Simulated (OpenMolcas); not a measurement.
Multiconfigurational calculation, with input and output: Ni³⁺

- system: Ni³⁺, among 5 point charges of −2.5 e at 1.92 Å, trigonal bipyramid (D3h), axial distortion 0.88, whose field is part of the energies.
- method: state-averaged CASSCF, active space 7 electrons in the shell 3d, basis ANO-RCC-VDZP, DKH2 scalar Hamiltonian, spin-orbit coupling by RASSI with atomic mean-field integrals (OpenMolcas)

**The input**
```
&GATEWAY
Coord
1

Ni 0.0 0.0 0.0
Basis=ANO-RCC-VDZP
Group=NoSym
NoMove
AngMom=0.0 0.0 0.0
AMFI
XField
5 Angstrom 0
1.920000 0.000000 0.000000 -2.500000
-0.960000 1.662769 0.000000 -2.500000
-0.960000 -1.662769 0.000000 -2.500000
0.000000 0.000000 1.689600 -2.500000
0.000000 0.000000 -1.689600 -2.500000
&SEWARD
&RASSCF
FileOrb=start.orb
Symmetry=1
Spin=4
nActEl=7 0 0
Inactive=9
Ras2=5
CIRoot=10 10 1
SDav=10
CIMx=300
Iter=120 100
PrWF=0.3
OrbListing=Nothing
MaxOrb=0
>>> COPY $Project.JobIph JOB001
&RASSCF
FileOrb=start.orb
Symmetry=1
Spin=2
nActEl=7 0 0
Inactive=9
Ras2=5
CIRoot=40 40 1
SDav=40
CIMx=300
Iter=120 100
PrWF=0.3
OrbListing=Nothing
MaxOrb=0
>>> COPY $Project.JobIph JOB002
&RASSI
NrOfJobIphs=2 10 40
1 2 3 4 5 6 7 8 9 10
1 2 3 4 5 6 7 8 9 10 11 12 13 14 15 16 17 18 19 20 21 22 23 24 25 26 27
28 29 30 31 32 33 34 35 36 37 38 39 40
IphNames
JOB001
JOB002
EJob
SpinOrbit
DIPRint=1.0
SOCoupling=1000.0
Subsets=2
Property=9
'ANGMOM' 1 'ANGMOM' 2 'ANGMOM' 3 'MLTPL  1' 1 'MLTPL  1' 2 'MLTPL  1' 3
'AMFI' 1 'AMFI' 2 'AMFI' 3
SOProperty=3
'ANGMOM' 1 'ANGMOM' 2 'ANGMOM' 3
```

The file start.orb holds starting orbitals from an earlier step. A driver script formed the levels outside the program, from RASSI's spin-orbit matrix and the active-space energies, averaged over the components of each term or state.

**Output (extracts)**
```
--- SEWARD ---
Basis set label: NI.ANO-RCC...5S4P2D1F.

      Electronic valence basis set:
      ------------------
      Associated Effective Charge  28.000000 au
      Associated Actual Charge     28.000000 au
      Nuclear Model: Point charge

      Shell  nPrim  nBasis  Cartesian Spherical Contaminant
         s      21       5        X
         p      15       4        X
         d      10       2                 X
         f       6       1                 X
                  Relativistic Douglas-Kroll-Hess integrals:
                    - DKH order of Hamiltonian: 2
                    - DKH order of Properties : 0
                  Atomic mean-field integrals
--- RASSCF ---
Wave function specifications:
      -----------------------------

      Number of closed shell electrons          18
      Number of electrons in active shells       7
      Max number of holes in RAS1 space          0
      Max nr of electrons in RAS3 space          0
      Number of inactive orbitals                9
      Number of active orbitals                  5
      Number of secondary orbitals              20
      Spin quantum number                      1.5
      State symmetry                             1
Orbital specifications:
      -----------------------

      Symmetry species                           1
                                                 a
      Frozen orbitals                            0
      Inactive orbitals                          9
      Active orbitals                            5
      RAS1 orbitals                              0
      RAS2 orbitals                              5
      RAS3 orbitals                              0
      Secondary orbitals                        20
      Deleted orbitals                           0
      Number of basis functions                 34
      Number of CSFs                            10
      Number of root(s) required                10
      Iter CI   SX   CI       RASSCF       Energy    max ROT     max BLB   max BLB  Level Ln srch  Step   QN
          iter iter root      energy       change     param      element    value   shift minimum  type update
 Nr of preliminary CI iterations:   1
      Total energies have been shifted. Add                -1000.00 au
        1   1    8    0  -527.44722481    0.00E+00  -1.70E-01*  12  25 1  7.22E-01*  0.13   0.00    SX    NO
        2   1    9    0  -527.76814983   -3.21E-01* -5.84E-02    8  21 1  4.06E-01*  0.63   0.00    SX    NO
        3   1    8    0  -527.82976737   -6.16E-02*  3.04E-02    9  22 1 -1.37E-01*  0.37   0.00    SX    NO
        4   1    8    0  -527.83966893   -9.90E-03* -2.17E-02    8  21 1  8.16E-02*  0.49   0.00    SX    NO
        5   1    8    0  -527.84307213   -3.40E-03* -7.25E-03    9  22 1 -4.48E-02*  0.42   0.67    QN   YES
        6   1    7    0  -527.84439951   -1.33E-03*  1.44E-02   12  16 1 -7.65E-03*  0.44   1.12    QN   YES
        7   1    7    0  -527.84460161   -2.02E-04*  2.07E-02   12  16 1 -6.01E-03*  0.44   2.50    LS   YES
        8   1    8    0  -527.84476535   -1.64E-04*  2.47E-02    7  20 1  7.27E-03*  0.44   1.65    QN   YES
        9   1    7    0  -527.84490140   -1.36E-04*  8.96E-03   12  25 1 -3.38E-03*  0.43   1.36    QN   YES
       10   1    7    0  -527.84492437   -2.30E-05* -7.85E-04   14  17 1 -8.88E-04*  0.43   1.16    QN   YES
       11   1    6    0  -527.84492670   -2.33E-06* -2.58E-04   12  15 1 -2.18E-04*  0.43   1.29    QN   YES
       12   1    5    0  -527.84492690   -1.93E-07*  1.87E-05   12  25 1  7.76E-05   0.43   1.06    QN   YES
       13   1    5    0  -527.84492690   -3.00E-09  -8.46E-06   12  25 1  1.95E-05   0.43   1.27    QN   YES
      Convergence after 13 iterations
       14   1    5    0  -527.84492690   -2.66E-10  -8.46E-06    7  20 1  2.08E-06   0.43   1.27    QN   YES
      Natural orbitals and occupation numbers for root  1
      sym 1:   1.500000   1.000000   1.500000   1.500000   1.500000
      Natural orbitals and occupation numbers for root  2
      sym 1:   1.500000   1.000000   1.500000   1.500000   1.500000
      Natural orbitals and occupation numbers for root  3
      sym 1:   1.568981   1.000000   1.431019   1.568981   1.431019
::    RASSCF root number  1 Total energy:  -1527.89092604
::    RASSCF root number  2 Total energy:  -1527.89090343
::    RASSCF root number  3 Total energy:  -1527.88198784
::    RASSCF root number  4 Total energy:  -1527.87536180
::    RASSCF root number  5 Total energy:  -1527.87536180
::    RASSCF root number  6 Total energy:  -1527.85866462
::    RASSCF root number  7 Total energy:  -1527.85866462
::    RASSCF root number  8 Total energy:  -1527.80532366
::    RASSCF root number  9 Total energy:  -1527.75603759
::    RASSCF root number 10 Total energy:  -1527.75603759
--- RASSCF ---
Wave function specifications:
      -----------------------------

      Number of closed shell electrons          18
      Number of electrons in active shells       7
      Max number of holes in RAS1 space          0
      Max nr of electrons in RAS3 space          0
      Number of inactive orbitals                9
      Number of active orbitals                  5
      Number of secondary orbitals              20
      Spin quantum number                      0.5
      State symmetry                             1
Orbital specifications:
      -----------------------

      Symmetry species                           1
                                                 a
      Frozen orbitals                            0
      Inactive orbitals                          9
      Active orbitals                            5
      RAS1 orbitals                              0
      RAS2 orbitals                              5
      RAS3 orbitals                              0
      Secondary orbitals                        20
      Deleted orbitals                           0
      Number of basis functions                 34
      Number of CSFs                            40
      Number of root(s) required                40
      Iter CI   SX   CI       RASSCF       Energy    max ROT     max BLB   max BLB  Level Ln srch  Step   QN
          iter iter root      energy       change     param      element    value   shift minimum  type update
 Nr of preliminary CI iterations:   1
      Total energies have been shifted. Add                -1000.00 au
        1   1    9    0  -527.70707408    0.00E+00  -9.49E-03   13  26 1 -1.84E-02*  0.41   0.00    SX    NO
        2   1    9    0  -527.70748943   -4.15E-04*  3.73E-03    9  22 1 -1.64E-02*  0.39   0.00    SX    NO
        3   1    9    0  -527.70761606   -1.27E-04*  5.90E-03    7  21 1  5.59E-03*  0.40   0.00    SX    NO
        4   1    8    0  -527.70768297   -6.69E-05*  3.27E-03    9  22 1 -5.25E-03*  0.39   0.00    SX    NO
        5   1    8    0  -527.70772439   -4.14E-05*  6.43E-03    7  21 1  2.22E-03*  0.39   1.12    QN   YES
        6   1    8    0  -527.70776784   -4.34E-05*  9.38E-03    8  20 1  2.28E-03*  0.39   2.50    LS   YES
        7   1    8    0  -527.70780542   -3.76E-05*  6.06E-03    8  20 1  2.25E-03*  0.39   1.66    LS   YES
        8   1    7    0  -527.70781260   -7.18E-06*  1.58E-04    8  20 1  2.14E-03*  0.38   1.02    QN   YES
        9   1    6    0  -527.70781452   -1.92E-06*  6.60E-05    8  20 1  2.21E-04*  0.38   1.10    QN   YES
       10   1    5    0  -527.70781456   -4.18E-08*  2.84E-05   14  17 1 -3.62E-05   0.38   1.21    QN   YES
       11   1    5    0  -527.70781456   -3.21E-09   5.15E-06    7  21 1 -1.24E-05   0.38   1.14    QN   YES
      Convergence after 11 iterations
       12   1    5    0  -527.70781456   -1.32E-10   5.15E-06    7  21 1 -2.52E-06   0.38   1.14    QN   YES
      Natural orbitals and occupation numbers for root  1
      sym 1:   1.894891   0.257736   1.894510   1.887246   1.065618
      Natural orbitals and occupation numbers for root  2
      sym 1:   1.894510   0.257736   1.894891   1.065616   1.887247
      Natural orbitals and occupation numbers for root  3
      sym 1:   1.616272   0.800657   1.661447   1.309725   1.611899
::    RASSCF root number  1 Total energy:  -1527.80221885
::    RASSCF root number  2 Total energy:  -1527.80221885
::    RASSCF root number  3 Total energy:  -1527.79040145
::    RASSCF root number  4 Total energy:  -1527.79040145
::    RASSCF root number  5 Total energy:  -1527.78591107
::    RASSCF root number  6 Total energy:  -1527.78583014
::    RASSCF root number  7 Total energy:  -1527.78212468
::    RASSCF root number  8 Total energy:  -1527.77266840
::    RASSCF root number  9 Total energy:  -1527.77266840
::    RASSCF root number 10 Total energy:  -1527.77101037
::    RASSCF root number 11 Total energy:  -1527.76827941
::    RASSCF root number 12 Total energy:  -1527.76827941
::    RASSCF root number 13 Total energy:  -1527.75620506
::    RASSCF root number 14 Total energy:  -1527.75620506
::    RASSCF root number 15 Total energy:  -1527.75142480
::    RASSCF root number 16 Total energy:  -1527.75138431
::    RASSCF root number 17 Total energy:  -1527.74858013
::    RASSCF root number 18 Total energy:  -1527.74858013
::    RASSCF root number 19 Total energy:  -1527.73957436
::    RASSCF root number 20 Total energy:  -1527.73957435
::    RASSCF root number 21 Total energy:  -1527.73689439
::    RASSCF root number 22 Total energy:  -1527.73627658
::    RASSCF root number 23 Total energy:  -1527.73627658
::    RASSCF root number 24 Total energy:  -1527.72657007
::    RASSCF root number 25 Total energy:  -1527.72657007
::    RASSCF root number 26 Total energy:  -1527.72607305
::    RASSCF root number 27 Total energy:  -1527.71102194
::    RASSCF root number 28 Total energy:  -1527.71102194
::    RASSCF root number 29 Total energy:  -1527.65775450
::    RASSCF root number 30 Total energy:  -1527.65197015
--- RASSI ---
SPIN-FREE ENERGIES:
  (Shifted by EMIN (a.u.) =      -1527.8909260370)

 SF State       Relative EMIN(au)   Rel lowest level(eV)    D:o, cm**(-1)      L_eff

     1             0.0000000000        0.0000000000              0.0000         3.0
     2             0.0000226081        0.0006151967              4.9619         3.0
     3             0.0089382015        0.2432208523           1961.7085         2.9
     4             0.0155642336        0.4235243727           3415.9544         2.9
     5             0.0155642347        0.4235244008           3415.9547         2.9
     6             0.0322614173        0.8778778868           7080.5627         3.0
     7             0.0322614188        0.8778779267           7080.5630         3.0
     8             0.0856023774        2.3293593547          18787.5502         1.2
    11             0.0887071864        2.4138455121          19468.9770         3.9
    12             0.0887071876        2.4138455449          19468.9773         3.9
    13             0.1005245891        2.7354134208          22062.5971         4.2
    14             0.1005245891        2.7354134208          22062.5971         4.2
    15             0.1050149703        2.8576029174          23048.1219         4.0
    16             0.1050958960        2.8598050193          23065.8830         4.0
    17             0.1088013581        2.9606357798          23879.1380         3.9
    18             0.1182576338        3.2179541499          25954.5506         3.2
    19             0.1182576349        3.2179541806          25954.5508         3.2
    20             0.1199156628        3.2630714178          26318.4459         4.6
    21             0.1226466275        3.3373847539          26917.8234         4.0
    22             0.1226466275        3.3373847539          26917.8234         4.0
    23             0.1347209795        3.6659446092          29567.8373         4.5
    24             0.1347209795        3.6659446092          29567.8373         4.5
     9             0.1348884460        3.6705016045          29604.5920         1.2
    10             0.1348884487        3.6705016767          29604.5925         1.2
    25             0.1395012334        3.7960219449          30616.9818         4.8
    26             0.1395417244        3.7971237597          30625.8685         4.8
    27             0.1423459096        3.8734295266          31241.3160         3.5
    28             0.1423459113        3.8734295734          31241.3164         3.5
    29             0.1513516813        4.1184890579          33217.8545         2.7
    30             0.1513516823        4.1184890868          33217.8547         2.7
    31             0.1540316451        4.1914145881          33806.0385         1.6
    32             0.1546494527        4.2082259891          33941.6316         4.9
    33             0.1546494527        4.2082259891          33941.6316         4.9
    34             0.1643559627        4.4723535822          36071.9643         2.0
    35             0.1643559641        4.4723536204          36071.9646         2.0
    36             0.1648529844        4.4858782328          36181.0480         2.0
    37             0.1799041006        4.8954399684          39484.3862         5.0
    38             0.1799041006        4.8954399684          39484.3862         5.0
    39             0.2331715320        6.3449206182          51175.2360         3.0
    40             0.2389558915        6.5023210602          52444.7562         2.9
Eigenvalues of complex Hamiltonian:
   -----------------------------------
  (Shifted by EMIN (a.u.) =      -1527.8909260370)

 SO State       Relative EMIN(au)   Rel lowest level(eV)    D:o, cm**(-1)     J-value

     1            -0.0054522980        0.0000000000              0.0000         1.7
     2            -0.0054522980        0.0000000000              0.0000         1.7
     3            -0.0020992542        0.0912409698            735.9081         2.2
     4            -0.0020992542        0.0912409698            735.9081         2.2
     5             0.0012631199        0.1827358301           1473.8639         2.3
     6             0.0012631199        0.1827358301           1473.8639         2.3
     7             0.0046451060        0.2747643594           2216.1240         1.9
     8             0.0046451060        0.2747643594           2216.1240         1.9
     9             0.0060013804        0.3116704662           2513.7918         4.2
    10             0.0060013804        0.3116704662           2513.7918         4.2
    11             0.0070902280        0.3412995199           2752.7663         3.7
    12             0.0070902280        0.3412995199           2752.7663         3.7
    13             0.0130317540        0.5029766778           4056.7805         3.2
    14             0.0130317540        0.5029766778           4056.7805         3.2
    15             0.0156701460        0.5747709812           4635.8406         2.8
    16             0.0156701460        0.5747709812           4635.8406         2.8
    17             0.0162302947        0.5900134059           4758.7790         3.2
    18             0.0162302947        0.5900134059           4758.7790         3.2
    19             0.0188939986        0.6624964812           5343.3945         2.1
    20             0.0188939986        0.6624964812           5343.3945         2.1
    21             0.0287361874        0.9303160822           7503.5052         2.5
    22             0.0287361874        0.9303160822           7503.5052         2.5
    23             0.0317015139        1.0110067275           8154.3192         2.5
    24             0.0317015139        1.0110067275           8154.3192         2.5
    25             0.0340635467        1.0752809138           8672.7255         2.4
    26             0.0340635467        1.0752809138           8672.7255         2.4
    27             0.0359237003        1.1258982714           9080.9820         2.3
    28             0.0359237003        1.1258982714           9080.9820         2.3
    29             0.0847826975        2.4554193169          19804.2924         1.6
    30             0.0847826975        2.4554193169          19804.2924         1.6
    31             0.0850966170        2.4639614994          19873.1897         2.1
    32             0.0850966170        2.4639614994          19873.1897         2.1
    33             0.0855445083        2.4761492428          19971.4905         3.5
    34             0.0855445083        2.4761492428          19971.4905         3.5
    35             0.0909817893        2.6241051958          21164.8358         3.8
    36             0.0909817893        2.6241051958          21164.8358         3.8
    37             0.0983601650        2.8248810285          22784.2021         3.8
    38             0.0983601650        2.8248810285          22784.2021         3.8
    39             0.1018714502        2.9204279652          23554.8401         3.0
    40             0.1018714502        2.9204279652          23554.8401         3.0
    41             0.1025511769        2.9389242719          23704.0228         4.3
Weights of the five most important spin-orbit-free states for each spin-orbit state.

 SO State  Total energy (au)           Spin-free states, spin, and weights
 -------------------------------------------------------------------------------------------------------
    1        -0.005452       1 1.5  0.5002    2 1.5  0.4979   22 0.5  0.0009   21 0.5  0.0009   32 0.5  0.0000
    2        -0.005452       1 1.5  0.5002    2 1.5  0.4979   22 0.5  0.0009   21 0.5  0.0009   32 0.5  0.0000
    3        -0.002099       1 1.5  0.4990    2 1.5  0.4924    6 1.5  0.0036    7 1.5  0.0036   15 0.5  0.0003
    4        -0.002099       1 1.5  0.4990    2 1.5  0.4924    6 1.5  0.0036    7 1.5  0.0036   15 0.5  0.0003
    5         0.001263       2 1.5  0.4965    1 1.5  0.4899    6 1.5  0.0052    7 1.5  0.0052    4 1.5  0.0006
    6         0.001263       2 1.5  0.4965    1 1.5  0.4899    6 1.5  0.0052    7 1.5  0.0052    4 1.5  0.0006
    7         0.004645       2 1.5  0.4914    1 1.5  0.4892    6 1.5  0.0044    7 1.5  0.0044    3 1.5  0.0034
    8         0.004645       2 1.5  0.4914    1 1.5  0.4892    6 1.5  0.0044    7 1.5  0.0044    3 1.5  0.0034
    9         0.006001       3 1.5  0.7856    4 1.5  0.1050    5 1.5  0.1050   17 0.5  0.0018    7 1.5  0.0009
   10         0.006001       3 1.5  0.7856    4 1.5  0.1050    5 1.5  0.1050   17 0.5  0.0018    7 1.5  0.0009
   11         0.007090       3 1.5  0.8055    5 1.5  0.0908    4 1.5  0.0908    2 1.5  0.0037    1 1.5  0.0037
   12         0.007090       3 1.5  0.8055    5 1.5  0.0908    4 1.5  0.0908    2 1.5  0.0037    1 1.5  0.0037
```

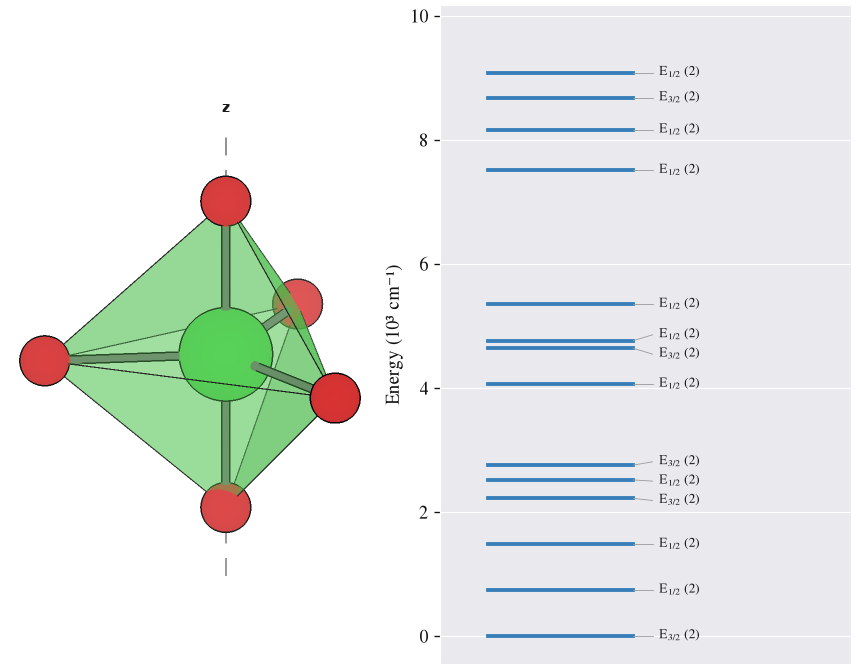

**Figure 1.** Ni³⁺ (3d⁷) among 5 point charges of −2.5 e at 1.92 Å, arranged as: trigonal bipyramid (D3h), axial distortion 0.88, with its levels. Labels give the representation in O, Td, D4 or D3 as the site allows (double group for half-integer spin) where it could be assigned and, in brackets, the degeneracy; spin-free states, where drawn, share the zero of the spin-orbit levels. The ground level is E₃/₂, a Kramers doublet, 100 % from states of spin multiplicity 4. Its principal g values are 0.00, 0.00 and 11.99, easy-axis. The next level lies at 736 cm⁻¹ (E₁/₂).

**Results in brief**

- outcome: converged
- energy of the lowest spin-free term: −1527.89093 hartree
- energy of the lowest spin-orbit level: −1527.89638 hartree
- largest spread among components of a term: 0.0 cm⁻¹
- hardware: 1 CPU thread, shared host
- wall time: 12 s

**Remarks**

Without dynamic correlation the splittings between terms come out too large, often by 20 to 50 %. Limits: point charges lack covalency, field too small at true ligand charges; small active space favours high spin, ground spin may be wrong.
